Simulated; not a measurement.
# Zone-centre vibrations of MgS

Niningerite (MgS, space group Fm3̄m, No. 225); a = 5.280 Å. The modes were computed with RPBE by linear response (a plane-wave cutoff of 420 eV and 8 × 8 × 8 k-points), at the computed lattice constants. Each line is drawn with a width of 6 cm⁻¹, chosen for the plot; the lines are those of transverse modes, and the longitudinal ones of polar modes lie higher.

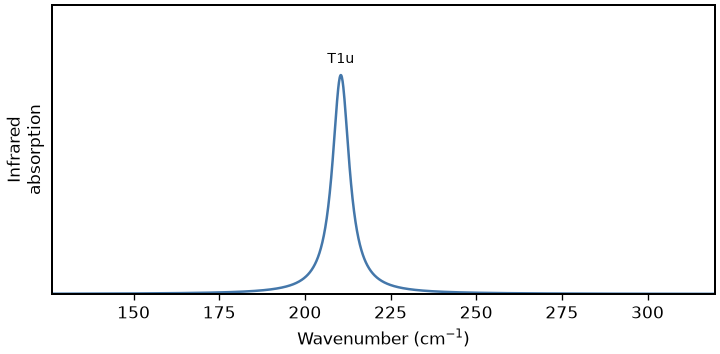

With two atoms in the primitive cell there are 3 optical modes. The two transverse ones lie at 210.5 cm⁻¹; the longitudinal one is lifted by its electric field. The vibrations raise the dielectric constant from 5.31 (electrons alone) to 17.52. By the Lyddane–Sachs–Teller relation the longitudinal partner of the single infrared mode then lies at 382 cm⁻¹.

Run time: 9.3 s on 4 threads of Intel Xeon at 2.70GHz, shared host (DFPT phonons, RPBE, MgS, 2 atoms, k-mesh 8×8×8, cutoff 420 eV).
